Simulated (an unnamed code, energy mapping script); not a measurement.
# FeBiO3 monolayer: exchange couplings from total energies

Wanted: the magnetic order of FeBiO3 monolayer, its couplings and an estimate of its ordering temperature, by LDA+U (0.9 eV).

Program: the unnamed code. Level of theory: LDA with U = 0.9 eV on Fe d, ortho-atomic projectors; plane waves, U on orthogonalised atomic orbitals unless named otherwise, collinear spin, no spin–orbit coupling. Results are calculated unless marked as measured.

## 1. The structure

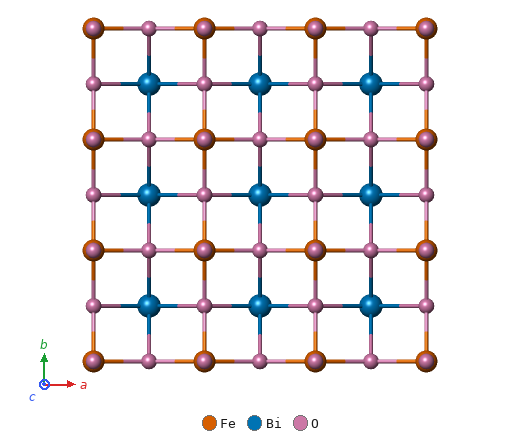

The starting structure, seen from above (iron orange, bismuth blue, oxygen pink). 3×3×1 cells are drawn. Some periodic images of atoms are drawn too.

The cell holds 5 atoms: 1 Fe, 1 Bi and 3 O. Cell: a = 3.751 Å, b = 3.751 Å, c = 18.941 Å, α = 90.0°, β = 90.0°, γ = 90.0°. It derives from FeBiO3. one layer cut from the bulk crystal, unrelaxed, 15 A of vacuum. Vacuum lies along c.

The cell comes from a database of computed structures, and need not be the one that the compound takes in experiment.

A Hubbard U penalises fractional filling of the shell. It raises the cost of virtual hops to the neighbours, so couplings that rest on such hops usually weaken.

## 2. Probe run

One run in the crystal's own cell, under LDA with U = 3.6 eV on Fe d, ortho-atomic projectors, shows which elements keep a moment. Transition or f elements with 0.3 μB or more enter the spin model; moments induced on other atoms do not.

The input, input.yaml:

```yaml
crystal:
  lattice:
    - [3.751415, 0.0, 0.0]
    - [0.0, 3.751415, 0.0]
    - [0.0, 0.0, 18.940944]
  atoms:
    - { symbol: Fe, position: [0.0, 0.0, 0.506095], spin: 4.0 }
    - { symbol: Bi, position: [0.5, 0.5, 0.395968] }
    - { symbol: O, position: [0.0, 0.0, 0.604032] }
    - { symbol: O, position: [0.5, 0.0, 0.468545] }
    - { symbol: O, position: [0.0, 0.5, 0.468545] }
magnetization:
  spin_polarized: true
kpoints:
  mp_grid: { grid: [7, 7, 1] }
hamiltonian:
  xc: lda
  hubbard:
    sites: [{ species: Fe, l: d, u_eff: 3.6 }]
    projectors: ortho-atomic
scf:
  occupations: { method: fermi_dirac, width: 0.05 }
output:
  eigenvalues: true
```

Started as:

```console
> dft run input.yaml --threads 4 --pin off --max-ram 8192MiB --backend cpu --events-out ev --progress --plain --runs-dir out
```

Numbers of over 12 decimals in the logs are rounded to 6 here.

Output:

```text
Engine: dft, aarch64-unknown-linux-gnu
Pseudopotentials: kind: paw
Pseudopotential: Fe, paw, valence charge 16, recommended cutoff 420 eV (normal), Fe.paw
Pseudopotential: Bi, paw, valence charge 15, recommended cutoff 420 eV (normal), Bi.paw
Pseudopotential: O, paw, valence charge 6, recommended cutoff 420 eV (normal), O.paw
Functional definition: SPW92
  exchange = slater_x
  correlation = pw_c
Crystal: 5 atoms, lattice volume = 266.558 Å³
Basis set: ecut = 420 eV, 5199 PW (Γ)
Bands: 32, of which v1, the nominal top of the filled ones, is band 25 counted from 1 (24 counted from 0)
Symmetry: 8 space group operations
Space group: P4mm (ITA 99), of the structure as read, at distance tolerance 6.4e-5 Å
Magnetic group: BNS 99.163 (UNI 823), of the structure as read, at distance tolerance 6.4e-5 Å
k-points: 10 of 49
Non-local potential: Fe, projectors of the file, l = 0: 3, l = 1: 2, l = 2: 3, l = 3: 1
Non-local potential: Bi, projectors of the file, l = 0: 2, l = 1: 2, l = 2: 2, l = 3: 2
Non-local potential: O, projectors of the file, l = 0: 2, l = 1: 2, l = 2: 1
PAW form: soft (Blöchl's): semilocal exchange-correlation on the pseudo side does not see the compensation charge
PAW frozen core: Fe, regenerated for the run's functional, and the local potential with it (the file was generated under x = pbe(κ = 0.804, μ = 0.219515), c = pbe(β = 0.066725))
PAW frozen core: Bi, regenerated for the run's functional, and the local potential with it (the file was generated under x = pbe(κ = 0.804, μ = 0.219515), c = pbe(β = 0.066725))
PAW frozen core: O, regenerated for the run's functional, and the local potential with it (the file was generated under x = pbe(κ = 0.804, μ = 0.219515), c = pbe(β = 0.066725))
PAW one-centre angular grid: Fe, 590 points (default); XC on 64 Gauss nodes
PAW one-centre angular grid: Bi, 590 points (default); XC on 64 Gauss nodes
PAW one-centre angular grid: O, 110 points (default); XC on 64 Gauss nodes
Initial density: superposition of atomic densities (neutral atoms: chi_scale 0, normalization atom)
Starting moments: Σ|m| = 4 μB on 1 of 5 sites
Initial wavefunctions: pseudopotential atomic-orbital guess
Functional: x = slater, c = lda
SCF iter   1: F=—  HF=-18171.925028 eV  |F-HF|=—  |Δ(HF+E_count)|=         —  Δρ=5.44e-2 (↑4.73e-2 ↓5.44e-2)  dr2=5.09e1  dr2_m=1.12e0  M=5.000 μB ∫|m|=5.007 μB  β_m=1.00  ethr=3.10e-3  ⟨swp⟩=8.5  Hψ=3028  notcnv=0
preconditioner: auto → Resta (q_TF=auto, 2.057 Å⁻¹)  ε∞=1.9  [insulator: Δε(μ)=2.507 eV  Ē_g=15.080 eV  σ=0.050 eV  W_gap=1.00  n_scr=40 (ndim 8)  ℏωp=14.6 eV  f_vac=0.649  D(μ)=0.00/eV (n_scr^D=0)  ε∞_Penn≈1.9  vacuum switching on, ρ_ref=1.6e-2 e/Å³]
[...]
SCF iter  40: F=-18163.608934 eV  HF=-18163.608934 eV  |F-HF|=4.18e-10  |Δ(HF+E_count)|=   3.54e-8  Δρ=3.05e-7 (↑3.05e-7 ↓1.82e-7)  dr2=8.07e-10  dr2_m=8.89e-11  M=3.979 μB ∫|m|=4.381 μB  β_m=1.00  ethr=9.95e-12  ⟨swp⟩=1.1  Hψ=1868  notcnv=0  κ⁻¹=3.5e-6(r=3)
iter 41 met the thresholds in force, and the SCF goes on: an eigenvalue changes by 1.84 meV, over its tolerance of 1.00 meV (output.eigenvalues, Limitations)
SCF iter  41: F=-18163.608934 eV  HF=-18163.608934 eV  |F-HF|=4.91e-10  |Δ(HF+E_count)|=  1.56e-10  Δρ=2.40e-7 (↑2.40e-7 ↓2.33e-7)  dr2=7.57e-10  dr2_m=2.39e-11  M=3.979 μB ∫|m|=4.381 μB  β_m=1.00  ethr=1.65e-12  ⟨swp⟩=1.1  Hψ=1750  notcnv=0  κ⁻¹=1.7e-6(r=4)
SCF iter  42: F=-18163.608934 eV  HF=-18163.608934 eV  |F-HF|=2.40e-10  |Δ(HF+E_count)|=  8.00e-11  Δρ=2.49e-7 (↑2.23e-7 ↓2.49e-7)  dr2=4.73e-10  dr2_m=3.79e-11  M=3.979 μB ∫|m|=4.381 μB  ethr=1.54e-12  ⟨swp⟩=1.0  Hψ=1555  notcnv=0
SCF 1 converged in 42 iterations: F = -18163.608934 eV  dr2 = 4.73e-10
[...]
SCF converged after 42 iterations
an eigenvalue changed by more than its tolerance at an iteration that met the thresholds in force, so the SCF went on 4 times, its first undamped step at iteration 37: the last check found none over its tolerance
Magnetization: 3.9791 μB (26.4896 up, 22.5104 down)
Absolute magnetization: 4.3874 μB (∫|ρ↑−ρ↓|, with the PAW one-centre terms)
Spin contamination: 0.5999 ħ² per cell (⟨S²⟩ above its minimum at these occupations)
Per-site moments (μB) at R_I (Å): [(3.360265, 0.765195), (-0.011845, 0.959275), (0.143027, 0.765195), (0.041777, 0.827485), (0.041777, 0.827485)]
Free energy (F): -18163.608934 eV
Harris-Foulkes:  -18163.608934 eV  (|F-HF|=2.40e-10)
Internal energy: -18163.566650 eV  (E = F + TS)
E sigma→0 (E₀):  -18163.587792 eV
Entropy (-TS):   -0.042284 eV (-8.457 meV/atom)
Fermi energy:    -1.808915 eV
--- Per-component energies (eV) ---
  E_band       = -1045.148847
  E_kinetic    = 1152.338161
  E_local      = -34211.482032  (includes V_loc(G=0)·N_el)
  E_nonlocal   = 945.374190
  E_hartree    = 16168.090976
  E_xc         = -476.156712
  E_vxc        = -564.216054  (∫ρ·V_xc dr)
  E_hubbard    = 1.745499  (on-site DFT+U / exact-exchange correction)
  E_vhub       = -7.589260  (the Hubbard potential's part of the band-sum identity)
  E_paw        = -12098.724138  (= ΣΔE_a)
  E_vpaw       = -695.762811  (= ΣTr[D̂ρ^β])
  E_aug_tail   = 0.007447  (compensation charges beyond the density's cutoff)
  E_ewald      = 10354.552544
  E_core_change = 0.687415  (= ΣΔE_core)
  E_smearing   = -0.042284  (= −TS)
  E_closure    = -0.000000  (closes the sum)
  Σ components = -18163.608934   (vs F -18163.608934, Δ=0.00e0)
--- Band table (eV; the first three rows and the last of 20) ---
  k-point 0 ↑: bands = [... 21 lower, -4.3551, -4.3551, -3.8594, -2.4400, -1.7444, -1.7444, -1.5118, 0.8191, ... 3 higher]
  k-point 1 ↑: bands = [... 21 lower, -5.0174, -4.4218, -3.8088, -2.2069, -1.8788, -1.7356, -1.3334, -0.0554, ... 3 higher]
  k-point 2 ↑: bands = [... 21 lower, -5.3923, -4.6025, -4.2640, -2.1608, -2.1070, -1.7169, -1.2985, -0.2648, ... 3 higher]
  k-point 9 ↓: bands = [... 21 lower, -3.0069, -1.3898, -1.1949, -0.4232, -0.3118, -0.2947, -0.2036, 1.2586, ... 3 higher]
Occupation matrices written to <dir>
```

Wall time 15 s (4 threads of Arm Neoverse V2, shared host); peak memory 0.6 GiB; 55 s of CPU time.

Spin moment in the sphere by atom:

```tsv
atom	spin moment in the sphere (μB)
Fe1	3.36
Bi2	-0.01
O3	0.14
O4	0.04
O5	0.04
```

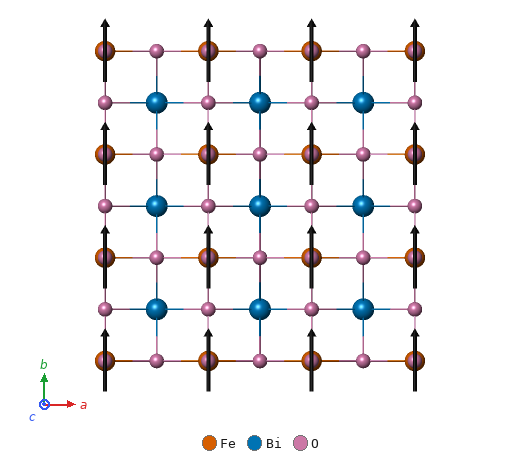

Spin moment in the sphere as arrows, the longest 3.36 μB. Up and down stand for the sign. Arrows give size and sign along the axis of quantisation, drawn up and down the page. 3×3×1 cells are drawn. Some periodic images of atoms are drawn too.

The run ends ferromagnetic; Fe carries the moments.

## 3. One set of occupation matrices for all orders

A corrected shell can settle in several orbital fillings. One parallel run, with an occupation width a fifth wider than the orders use, therefore is to supply the occupation matrices. All orders start from them.

input.yaml, the sections that differ from step 2:

```yaml
kpoints:
  mp_grid: { grid: [10, 10, 1] }
hamiltonian:
  xc: lda
  hubbard:
    sites: [{ species: Fe, l: d, u_eff: 0.9 }]
    projectors: ortho-atomic
scf:
  occupations: { method: fermi_dirac, width: 0.06 }
# crystal, magnetization, output: as in step 2
```

Output:

```text
[...]
Crystal: 5 atoms, lattice volume = 266.558 Å³
Basis set: ecut = 420 eV, 5199 PW (Γ)
Bands: 32, of which v1, the nominal top of the filled ones, is band 25 counted from 1 (24 counted from 0)
Symmetry: 8 space group operations
[...]
k-points: 21 of 100
[...]
Starting moments: Σ|m| = 4 μB on 1 of 5 sites
[...]
SCF iter   1: F=—  HF=-18172.706820 eV  |F-HF|=—  |Δ(HF+E_count)|=         —  Δρ=5.00e-2 (↑4.71e-2 ↓5.00e-2)  dr2=4.86e1  dr2_m=9.42e-1  M=5.000 μB ∫|m|=5.007 μB  β_m=1.00  ethr=3.10e-3  ⟨swp⟩=8.4  Hψ=6305  notcnv=0
[...]
SCF iter  13: F=—  HF=-18165.080014 eV  |F-HF|=—  |Δ(HF+E_count)|=   4.69e-3  Δρ=2.58e-3 (↑2.58e-3 ↓1.61e-3)  dr2=1.95e-2  dr2_m=9.61e-3  M=4.045 μB ∫|m|=4.190 μB  β_m=0.30  ethr=8.84e-6  ⟨swp⟩=1.5  Hψ=1593  notcnv=0  defer=24
[...]
spin-set hold released at iteration 13 (site moments contracting): the magnetisation degrees of freedom join the quasi-Newton model from the next iteration; the mixer history was flushed
SCF iter  14: F=—  HF=-18165.135295 eV  |F-HF|=—  |Δ(HF+E_count)|=   5.53e-2  Δρ=1.07e-2 (↑1.05e-2 ↓1.07e-2)  dr2=2.07e0  dr2_m=1.19e-1  M=3.553 μB ∫|m|=3.911 μB  β_m=0.06  ethr=8.84e-6  ⟨swp⟩=3.0  Hψ=2189  notcnv=0  defer=24  recentre
[...]
SCF iter  32: F=-18165.091550 eV  HF=-18165.091550 eV  |F-HF|=2.69e-10  |Δ(HF+E_count)|=   2.24e-8  Δρ=1.48e-7 (↑1.48e-7 ↓1.34e-7)  dr2=3.06e-10  dr2_m=2.29e-11  M=4.026 μB ∫|m|=4.189 μB  ethr=2.58e-11  ⟨swp⟩=1.5  Hψ=3463  notcnv=0
SCF 1 converged in 32 iterations: F = -18165.091550 eV  dr2 = 3.06e-10
[...]
Symmetry: 4 space group operations
k-points: 36 of 100
[...]
Starting moments: Σ|m| = 4 μB on 1 of 5 sites; this step starts from the density that it was given
[...]
SCF 2 converged in 7 iterations: F = -18165.091550 eV  dr2 = 1.14e-9
k-points: 31 of 100
[...]
SCF 3 converged in 6 iterations: F = -18165.091550 eV  dr2 = 9.65e-9
[...]
SCF 4 converged in 8 iterations: F = -18165.091550 eV  dr2 = 1.86e-9
an SCF from another whole filling of 1 corrected shell (1 electron), with 4 of the crystal's symmetry operations given up (36 k-points in place of 21), reached no lower state that the run goes on to. This is no proof of a minimum. Whole fillings of corrected shells: 3 of 3 tried, 0 with no close
SCF converged after 32 iterations
Magnetization: 4.0260 μB (26.5130 up, 22.4870 down)
Absolute magnetization: 4.1931 μB (∫|ρ↑−ρ↓|, with the PAW one-centre terms)
[...]
Per-site moments (μB) at R_I (Å): [(2.875549, 0.765195), (0.00494814, 0.959275), (0.559704, 0.765195), (0.029622, 0.827485), (0.029622, 0.827485)]
Free energy (F): -18165.091550 eV
[...]
Internal energy: -18165.022409 eV  (E = F + TS)
E sigma→0 (E₀):  -18165.056979 eV
Entropy (-TS):   -0.069142 eV (-13.828 meV/atom)
Fermi energy:    -1.848579 eV
[...]
--- Band table (eV; the first three rows and the last of 42) ---
  k-point 0 ↑: bands = [... 21 lower, -3.9127, -3.9127, -3.0107, -2.3108, -1.8792, -1.8792, -1.2590, 0.8452, ... 3 higher]
  k-point 1 ↑: bands = [... 21 lower, -4.1689, -3.9201, -2.9959, -2.1329, -1.9510, -1.8761, -1.2235, 0.3063, ... 3 higher]
  k-point 2 ↑: bands = [... 21 lower, -4.6623, -3.9436, -3.1129, -2.1618, -1.8706, -1.8686, -1.1043, -0.3130, ... 3 higher]
  k-point 20 ↓: bands = [... 21 lower, -2.9408, -1.1630, -1.1630, -1.0522, -0.5871, -0.4507, -0.4507, 0.8013, ... 3 higher]
Occupation matrices written to <dir>
```

Elapsed: 3.2 min, on 4 threads; peak memory 1.5 GiB.

Numbers from this step:

```yaml
final_state: ferromagnetic
electrons_in_the_corrected_shells: 6.311 e
largest_moment: 2.876 μB
```

## 4. Parallel start in cell A (10 atoms)

Each cell gets its own parallel run on the same mesh, so that most of the mesh error cancels in the differences.

The input, input.yaml:

```yaml
crystal:
  lattice:
    - [3.751415, 0.0, 0.0]
    - [0.0, 7.50283, 0.0]
    - [0.0, 0.0, 18.940944]
  atoms:
    - { symbol: Fe, position: [0.0, 0.0, 0.506095], spin: 4.0 }
    - { symbol: Fe, position: [0.0, 0.5, 0.506095], spin: 4.0 }
    - { symbol: Bi, position: [0.5, 0.25, 0.395968] }
    - { symbol: Bi, position: [0.5, 0.75, 0.395968] }
    - { symbol: O, position: [0.0, 0.0, 0.604032] }
    - { symbol: O, position: [0.0, 0.5, 0.604032] }
    - { symbol: O, position: [0.5, 0.0, 0.468545] }
    - { symbol: O, position: [0.5, 0.5, 0.468545] }
    - { symbol: O, position: [0.0, 0.25, 0.468545] }
    - { symbol: O, position: [0.0, 0.75, 0.468545] }
magnetization:
  spin_polarized: true
kpoints:
  mp_grid: { grid: [10, 5, 1] }
hamiltonian:
  xc: lda
  hubbard:
    sites:
      - { species: Fe, l: d, u_eff: 0.9 }
      - { site: 0, l: d, u_eff: 0.9, starting_ns: [{ spin: up, occupation_matrix: fe1_major }, { spin: down, occupation_matrix: fe1_minor }] }
      - { site: 1, l: d, u_eff: 0.9, starting_ns: [{ spin: up, occupation_matrix: fe1_major }, { spin: down, occupation_matrix: fe1_minor }] }
    projectors: ortho-atomic
    occupation_matrices:
      fe1_major:
        matrix:
          - [0.911, 0.0, 0.0, 0.0, 0.0]
          - [0.0, 0.962, 0.0, 0.0, 0.0]
          - [0.0, 0.0, 0.962, 0.0, 0.0]
          - [0.0, 0.0, 0.0, 0.89, 0.0]
          - [0.0, 0.0, 0.0, 0.0, 0.992]
      fe1_minor:
        matrix:
          - [0.383, 0.0, 0.0, 0.0, 0.0]
          - [0.0, 0.427, 0.0, 0.0, 0.0]
          - [0.0, 0.0, 0.427, 0.0, 0.0]
          - [0.0, 0.0, 0.0, 0.279, 0.0]
          - [0.0, 0.0, 0.0, 0.0, 0.078]
scf:
  occupations: { method: fermi_dirac, width: 0.05 }
output:
  eigenvalues: true
  write_density: true
  write_potential: true
  elf: true
  volumetric_format: npy
```

Output:

```text
[...]
Crystal: 10 atoms, lattice volume = 533.116 Å³
Basis set: ecut = 420 eV, 10443 PW (Γ)
Bands: 64, of which v1, the nominal top of the filled ones, is band 49 counted from 1 (48 counted from 0)
Symmetry: 8 space group operations
[...]
k-points: 18 of 50
[...]
Starting moments: Σ|m| = 8 μB on 2 of 10 sites
[...]
SCF iter   1: F=—  HF=-36345.219381 eV  |F-HF|=—  |Δ(HF+E_count)|=         —  Δρ=4.91e-2 (↑4.71e-2 ↓4.91e-2)  dr2=9.60e1  dr2_m=1.82e0  M=10.000 μB ∫|m|=10.013 μB  β_m=1.00  ethr=3.10e-3  ⟨swp⟩=8.2  Hψ=9365  notcnv=0  defer=22
[...]
SCF iter  36: F=-36330.160989 eV  HF=-36330.160989 eV  |F-HF|=4.29e-10  |Δ(HF+E_count)|=  5.89e-10  Δρ=1.50e-7 (↑8.06e-8 ↓1.50e-7)  dr2=3.94e-10  dr2_m=3.86e-11  M=8.094 μB ∫|m|=8.392 μB  ethr=2.82e-12  ⟨swp⟩=1.0  Hψ=5174  notcnv=0
SCF 1 converged in 36 iterations: F = -36330.160989 eV  dr2 = 3.94e-10
[...]
WARN: The output density's exchange-correlation potential varies sharply where the density is thin. Do not read a vacuum level from v_tot or v_xc, or from such a field of the output density. On a cell that repeats whose density bears no net charge and no dipole along the vacuum's axis use v_es (v_loc + v_h of the components); under efield.dipole_correction with no amplitude use v_es + v_field, which holds any externa [...]
SCF converged after 36 iterations
[...]
Magnetization: 8.0937 μB (53.0469 up, 44.9531 down)
Absolute magnetization: 8.4004 μB (∫|ρ↑−ρ↓|, with the PAW one-centre terms)
[...]
Per-site moments (μB) at R_I (Å): [(2.873126, 0.765195), (2.873126, 0.765195), (0.00642676, 0.959275), (0.00642676, 0.959275), (0.570310, 0.765195), (0.570310, 0.765195), (0.029741, 0.827485), (0.029741, 0.827485), (0.029741, 0.827485), (0.029741, 0.827485)]
Free energy (F): -36330.160989 eV
[...]
Internal energy: -36330.055340 eV  (E = F + TS)
E sigma→0 (E₀):  -36330.108165 eV
Entropy (-TS):   -0.105649 eV (-10.565 meV/atom)
Fermi energy:    -1.849392 eV
[...]
--- Specified on-site occupations, and those of the state reported ---
  electrons in the specified blocks: 12.6220 specified, 12.6240 found
  site 1 (l=d) ↓: largest change of an orbital's occupation 0.0037; electrons 1.5940 specified, 1.5957 found; spectral distance 0.0053
[...]
site 0 (l=d) ↑: largest change of an orbital's occupation 0.0011; electrons 4.7170 specified, 4.7163 found; spectral distance 0.0015
[...]
--- Band table (eV; the first three rows and the last of 36) ---
  k-point 0 ↑: bands = [... 45 lower, -3.9075, -3.9075, -3.0060, -2.5165, -2.3135, -2.1013, -1.8750, -1.8750, ... 11 higher]
  k-point 1 ↑: bands = [... 45 lower, -3.9149, -3.7974, -2.9915, -2.4879, -2.1336, -1.9976, -1.9470, -1.8718, ... 11 higher]
  k-point 2 ↑: bands = [... 45 lower, -3.9380, -3.4430, -3.1088, -2.3723, -2.1580, -1.8663, -1.8643, -1.8555, ... 11 higher]
  k-point 17 ↓: bands = [... 45 lower, -1.7681, -1.2960, -1.2431, -0.4432, -0.4343, -0.3619, -0.3590, -0.2735, ... 11 higher]
Occupation matrices written to <dir>
```

Wall time 99 s (4 threads); peak memory 2 GiB; 6.3 min of CPU time.

Spin moment in the sphere by atom:

```tsv
atom	spin moment in the sphere (μB)
Fe1	2.87
Fe2	2.87
Bi3	0.01
Bi4	0.01
O5	0.57
O6	0.57
O7	0.03
O8	0.03
O9	0.03
O10	0.03
```

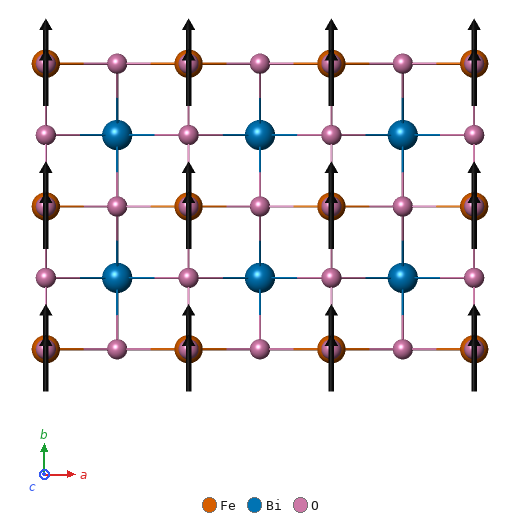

Spin moment in the sphere as arrows, the longest 2.87 μB. Up and down stand for the sign. Arrows give size and sign along the axis of quantisation, drawn up and down the page. Each arrow also spans its atom, so small moments look longer than they are. 3×1×1 cells are drawn. Some periodic images of atoms are drawn too.

The run ends ferromagnetic.

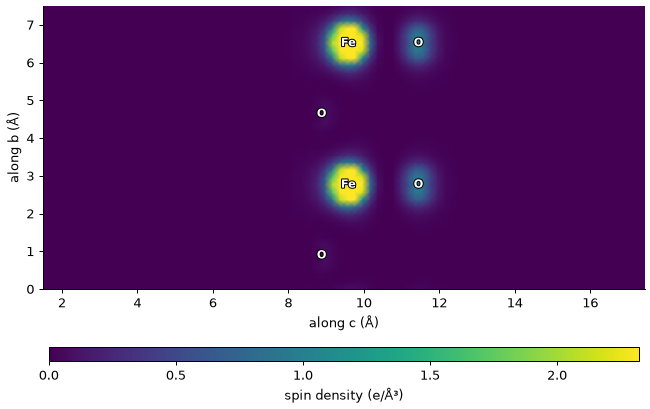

Spin density in the cb plane at fractional x = 0.000, with atoms of Fe and O within 0.2 Å of it. The map starts off the cell's origin, so that atoms lie inside it. The far vacuum is left out of the map.

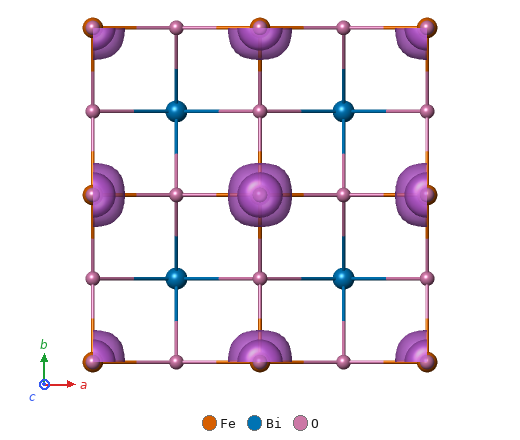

Surface of spin density = 0.43 e/Å³, which holds about 70 % of the integral of its size. 2×1×1 cells are drawn.

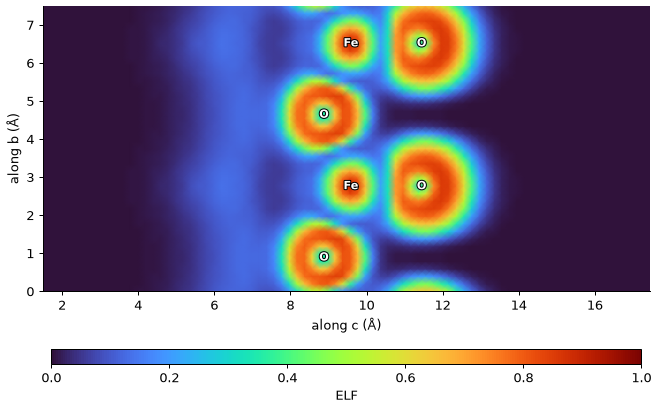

ELF in the cb plane at fractional x = 0.000, with atoms of Fe and O within 0.2 Å of it. It is the smooth field of the valence electrons, not physical close to the nuclei. The map starts off the cell's origin, so that atoms lie inside it. The far vacuum is left out of the map.

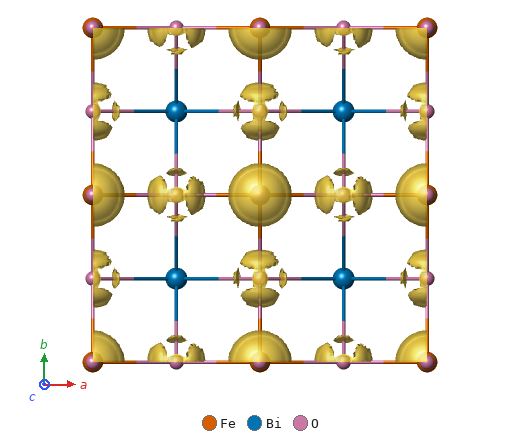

Surface of ELF = 0.82. 2×1×1 cells are drawn.

(Part 1 of 3 ends here.)

[Logs and program files are shortened in this print: banners, set-up blocks, solver, clock and traceback lines can be left out without a mark of their own.]

[Logs are printed without paths, hosts, clocks, repeated set-up lines and the standing remarks that a program may print on its own settings, such as how far it seeks lower states.]

[Hosts, paths, dates, database ids (printed as entryN), source tags and the programs' standing remarks are cut or masked in the printed files.]

[Where a cell is said to come from a database of computed structures, the database is the Materials Project.]
